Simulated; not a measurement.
**SiH2 (singlet): one geometry, many settings at scale of all distances = 0.864**

Aim: run SiH2 (singlet) at one geometry under a spread of methods and options, and see what each costs and gives.

Method: the settings change from run to run; program: unnamed code, Gaussian basis.

16 further runs of the same task are left out: 2 for a mislabelled method, 10 that didn't finish, 4 set aside as unsound or not needed.

**1. What is computed**

The geometry derives from a PBE0/def2-TZVP stationary point (not a proven minimum). All distances are scaled together.

3 atoms, charge 0, spin multiplicity 1.

Atoms are counted from 1 here; the program's logs count them from 0.

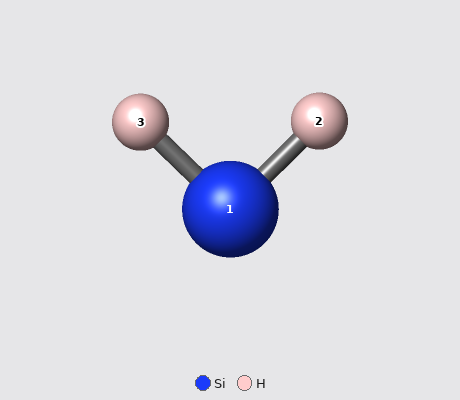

The geometry (silicon blue, hydrogen pink); atoms are numbered from 1 in the order of the file.

Geometry (Å):

```xyz
3
H2Si
Si    0.0000   -0.0618    0.0000
H     0.0000    0.8604   -0.9418
H     0.0000    0.8604    0.9418
```

**2. MP2 on UHF/cc-pVDZ**

Input file in.yaml:

```yaml
crystal:
  periodic: [false, false, false]
  atoms:
    - {symbol: Si, position_ang: [0.000000, -0.061756, 0.000000]}
    - {symbol: H, position_ang: [0.000000, 0.860395, -0.941770]}
    - {symbol: H, position_ang: [0.000000, 0.860395, 0.941770]}
basis:
  gaussian: {orbitals: cc-pVDZ}
magnetization: {spin_polarized: true, initial_magnetization: 0}
correlation: {method: mp2, electrons: outside_noble_gas}
output: {forces: true}
```

Command:

```console
$ dft run in.yaml --threads 1 --pin off --events-out ev --progress --plain --max-ram 2393MiB
```

Output:

```text
Functional definition: HF
  name "HF"
  cite "Fock, Z. Phys. 61, 126 (1930) doi:10.1007/BF01340294"
  parent pbe
  exchange = exact_x
  correlation = 0
271 factors; integrals over basis functions are off by at most 9.9e-4 eV
mean field evaluation 1: about -7890.5645 eV, gradient 5.2e0 eV
mean field evaluation 2: about -7890.5660 eV, gradient 5.2e0 eV
mean field evaluation 4: about -7890.8579 eV, gradient 2.1e-1 eV
mean field evaluation 8: about -7890.8585 eV, gradient 6.7e-5 eV
mean field evaluation 16: about -7890.9935 eV, gradient 6.0e-3 eV
mean field -7890.99351414 eV, -289.9886629372 hartree, gradient 9.0e-7 eV, S^2 0.452776; 2 other end points of the search recorded, 0 dependent functions left out
5 core orbitals not correlated: weight in the atoms' cores, before any rotation towards them, 1.000 or more for the frozen orbitals, at most 0.000 for the correlated occupied ones
reference -7890.99351414 eV, -289.9886629372 hartree; 3, 3 occupied and 20, 20 virtual orbitals, 271 factors
second order -2.14462752 eV of doubles, -0.00000000 eV of singles
the calculation of the forces begins
Total energy: -7893.13814166 eV, -290.0674765449 hartree
Atom 0 at     0.000000    -0.061756     0.000000 Å, force    -0.000000    -6.791954     0.000000 eV/Å
Atom 1 at     0.000000     0.860395    -0.941770 Å, force     0.000000     3.395977    -3.972536 eV/Å
Atom 2 at     0.000000     0.860395     0.941770 Å, force     0.000000     3.395977     3.972536 eV/Å
Dipole moment:     0.000000     0.143783     0.000000 e Å
```

Wall time 0.24 s (1 thread of Arm Neoverse V1, shared host).

From the report: ⟨S²⟩ of the determinant 0.453 (pure singlet: 0.00).

**3. CISD/cc-pVTZ**

Input file in.yaml:

```yaml
crystal:
  periodic: [false, false, false]
  atoms:
    - {symbol: Si, position_ang: [0.000000, -0.061756, 0.000000]}
    - {symbol: H, position_ang: [0.000000, 0.860395, -0.941770]}
    - {symbol: H, position_ang: [0.000000, 0.860395, 0.941770]}
basis:
  gaussian: {orbitals: cc-pVTZ}
hamiltonian: {pseudopotentials: {relativity: scalar}}
correlation: {active_space: {ras: {orbitals: [8, 0, 54], electrons: 16, max_holes: 2, max_particles: 2}, fixed_orbitals: true}}
scf: {lower_state_search: full}
```

The command is unchanged.

Output:

```text
Functional definition: HF
  name "HF"
  cite "Fock, Z. Phys. 61, 126 (1930) doi:10.1007/BF01340294"
  parent pbe
  exchange = exact_x
  correlation = 0
356 factors; integrals over basis functions are off by at most 9.8e-4 eV
mean field evaluation 1: about -7905.6738 eV, gradient 8.2e0 eV
mean field evaluation 2: about -7905.6775 eV, gradient 8.3e0 eV
mean field evaluation 4: about -7906.0317 eV, gradient 4.0e-1 eV
mean field evaluation 8: about -7906.0329 eV, gradient 3.6e-4 eV
mean field -7906.03289272 eV, -290.5413499058 hartree, gradient 2.3e-6 eV, S^2 0.000000; 0 other end points of the search recorded, 0 dependent functions left out
reference -7906.03289272 eV, -290.5413499058 hartree; 8, 8 occupied and 54, 54 virtual orbitals, 356 factors
state -7910.99857754 eV, -290.7238354571 hartree
Total energy: -7910.99857754 eV, -290.7238354571 hartree
Relativity: scalar
```

Run time: 3.1 s. Hardware: 1 thread of Arm Neoverse V1, shared host.

From the report: 71,131 determinants.

**4. CCSD on UHF/aug-cc-pVDZ**

Input file in.yaml:

```yaml
crystal:
  periodic: [false, false, false]
  atoms:
    - {symbol: Si, position_ang: [0.000000, -0.061756, 0.000000]}
    - {symbol: H, position_ang: [0.000000, 0.860395, -0.941770]}
    - {symbol: H, position_ang: [0.000000, 0.860395, 0.941770]}
basis:
  gaussian: {orbitals: aug-cc-pVDZ}
magnetization: {spin_polarized: true, initial_magnetization: 0}
correlation: {method: ccsd, electrons: all}
```

The command is unchanged.

Output:

```text
Functional definition: HF
  name "HF"
  cite "Fock, Z. Phys. 61, 126 (1930) doi:10.1007/BF01340294"
  parent pbe
  exchange = exact_x
  correlation = 0
446 factors; integrals over basis functions are off by at most 7.0e-4 eV
mean field evaluation 1: about -7890.5443 eV, gradient 5.3e0 eV
mean field evaluation 2: about -7890.5441 eV, gradient 5.3e0 eV
mean field evaluation 4: about -7890.8833 eV, gradient 2.5e-1 eV
mean field evaluation 8: about -7890.8848 eV, gradient 1.5e-6 eV
mean field evaluation 16: about -7891.0296 eV, gradient 4.4e-5 eV
mean field evaluation 32: about -7890.5443 eV, gradient 5.3e0 eV
mean field evaluation 64: about -7891.0295 eV, gradient 1.9e-2 eV
mean field evaluation 96: about -7889.5878 eV, gradient 9.4e-3 eV
mean field -7891.02955323 eV, -289.9899873492 hartree, gradient 1.2e-6 eV, S^2 0.466830; 5 other end points of the search recorded, 0 dependent functions left out
determinant -7891.02955323 eV, -289.9899873492 hartree, with singles and doubles -7894.35157995 eV, -290.1120695796 hartree
determinant -7889.58775441 eV, -289.9370022200 hartree, with singles and doubles -7892.93836797 eV, -290.0601349972 hartree
determinant -7890.88481085 eV, -289.9846681649 hartree, with singles and doubles -7894.38574075 eV, -290.1133249658 hartree
determinant -7891.02955323 eV, -289.9899873492 hartree, with singles and doubles -7894.36023637 eV, -290.1123876970 hartree
determinant -7890.88481085 eV, -289.9846681649 hartree, with singles and doubles -7894.37301077 eV, -290.1128571477 hartree
reference -7890.88481085 eV, -289.9846681649 hartree; 8, 8 occupied and 37, 37 virtual orbitals, 446 factors
second order -2.73517637 eV of doubles, -0.00000000 eV of singles
cycle   1  -3.48819967 eV  change    2.5e-7 eV  update   1.2e-6
Total energy: -7894.37301052 eV, -290.1128571384 hartree
```

It took 5.5 s on 1 thread of Arm Neoverse V1, shared host.

From the report: ⟨S²⟩ of the determinant 0.000 (pure singlet: 0.00); correlation -3.4882 eV; T1 0.008; largest double amplitude 0.09.

**5. CCSDT(Q)/B on UHF/aug-cc-pVDZ**

Changes to in.yaml since step 4:

```diff
@@ -9,2 +9,3 @@
 magnetization: {spin_polarized: true, initial_magnetization: 0}
-correlation: {method: ccsd, electrons: all}
+correlation: {method: ccsdt_q_b, electrons: valence}
+accuracy: high
```

Launched as before.

Output:

```text
Functional definition: HF
  name "HF"
  cite "Fock, Z. Phys. 61, 126 (1930) doi:10.1007/BF01340294"
  parent pbe
  exchange = exact_x
  correlation = 0
830 factors; integrals over basis functions are off by at most 3.3e-9 eV
mean field evaluation 1: about -7890.5411 eV, gradient 5.3e0 eV
mean field evaluation 2: about -7890.5437 eV, gradient 5.3e0 eV
mean field evaluation 4: about -7890.8833 eV, gradient 2.5e-1 eV
mean field evaluation 8: about -7890.8848 eV, gradient 9.8e-8 eV
mean field evaluation 16: about -7891.0295 eV, gradient 9.9e-3 eV
mean field evaluation 32: about -7890.8848 eV, gradient 3.6e-6 eV
mean field evaluation 64: about -7890.9078 eV, gradient 1.2e0 eV
mean field evaluation 96: about -7889.5881 eV, gradient 7.5e-2 eV
mean field -7891.02957155 eV, -289.9899880226 hartree, gradient 7.5e-8 eV, S^2 0.466830; 5 other end points of the search recorded, 0 dependent functions left out
determinant -7891.02957155 eV, -289.9899880226 hartree, with singles and doubles -7894.13330572 eV, -290.1040481495 hartree
determinant -7889.58777162 eV, -289.9370028524 hartree, with singles and doubles -7892.73250022 eV, -290.0525694969 hartree
determinant -7890.88482904 eV, -289.9846688333 hartree, with singles and doubles -7894.17196152 eV, -290.1054687237 hartree
determinant -7891.02957155 eV, -289.9899880226 hartree, with singles and doubles -7894.14434424 eV, -290.1044538076 hartree
determinant -7890.88482904 eV, -289.9846688333 hartree, with singles and doubles -7894.15660372 eV, -290.1049043351 hartree
5 core orbitals not correlated: weight in the atoms' cores, before any rotation towards them, 1.000 or more for the frozen orbitals, at most 0.000 for the correlated occupied ones
reference -7890.88482904 eV, -289.9846688333 hartree; 3, 3 occupied and 37, 37 virtual orbitals, 830 factors
second order -2.50652659 eV of doubles, -0.00000000 eV of singles
cycle   1  -3.03747882 eV  change   -5.3e-1 eV  update   6.5e-2
cycle   2  -3.33343256 eV  change   -3.0e-1 eV  update   3.1e-2
cycle   3  -3.34917011 eV  change   -1.6e-2 eV  update   1.1e-2
cycle   4  -3.35467190 eV  change   -5.5e-3 eV  update   6.0e-3
cycle   5  -3.35474970 eV  change   -7.8e-5 eV  update   2.5e-3
cycle   6  -3.35433966 eV  change    4.1e-4 eV  update   1.1e-3
cycle   7  -3.35511283 eV  change   -7.7e-4 eV  update   4.6e-4
cycle   8  -3.35525273 eV  change   -1.4e-4 eV  update   1.6e-4
cycle   9  -3.35511804 eV  change    1.3e-4 eV  update   5.9e-5
cycle  10  -3.35509468 eV  change    2.3e-5 eV  update   1.8e-5
cycle  11  -3.35510212 eV  change   -7.4e-6 eV  update   5.9e-6
cycle  12  -3.35510465 eV  change   -2.5e-6 eV  update   2.1e-6
cycle  13  -3.35510661 eV  change   -2.0e-6 eV  update   6.7e-7
cycle  14  -3.35510629 eV  change    3.2e-7 eV  update   2.4e-7
cycle  15  -3.35510613 eV  change    1.6e-7 eV  update   9.5e-8
cycle  16  -3.35510610 eV  change    3.3e-8 eV  update   3.8e-8
cycle  17  -3.35510609 eV  change    6.0e-9 eV  update   2.3e-8
cycle  18  -3.35510609 eV  change    4.3e-9 eV  update   2.3e-8
cycle  19  -3.35510608 eV  change    1.0e-8 eV  update   1.0e-8
cycle  20  -3.35510607 eV  change    6.8e-9 eV  update   4.9e-9
cycle  21  -3.35510607 eV  change    1.6e-9 eV  update   2.1e-9
cycle  22  -3.35510607 eV  change   1.3e-11 eV  update  8.6e-10
cycle  23  -3.35510607 eV  change  -1.8e-10 eV  update  3.0e-10
perturbative correction -0.00274209 eV, -0.0001007699 hartree
Total energy: -7894.24267720 eV, -290.1080674771 hartree
```

Wall time 22 s (1 thread of Arm Neoverse V1, shared host); peak memory 0.32 GiB.

From the report: ⟨S²⟩ of the determinant 0.000 (pure singlet: 0.00); correlation -3.3578 eV; T1 0.013; largest double amplitude 0.10.

**6. All runs side by side**

Where basis and cores are those of an earlier FCI/cc-pVDZ run (-7894.0828 eV), and the state is the same kind, the miss against it is given.

```tsv
level	correlated	functions	energy (eV)	from FCI (meV)	time
MP2 on UHF/cc-pVDZ	outside noble gas	28	-7893.1381	944.6	0.24 s
CISD/cc-pVTZ (relativity set)	all	62	-7910.9986		3.1 s
CCSD on UHF/aug-cc-pVDZ	all	45	-7894.3730		5.5 s
CCSDT(Q)/B on UHF/aug-cc-pVDZ	valence	45	-7894.2427		22 s
```

**7. What came out**

```
quantity                                value
    runs                                    4
quickest           MP2 on UHF/cc-pVDZ, 0.24 s
 slowest  CCSDT(Q)/B on UHF/aug-cc-pVDZ, 22 s
```

What this shows: Total energies in different bases, with other cores or another treatment of relativity can't be set against each other. CCSDT(Q)/B on UHF/aug-cc-pVDZ took 92 times as long as MP2 on UHF/cc-pVDZ; the jobs differ in more than the method.
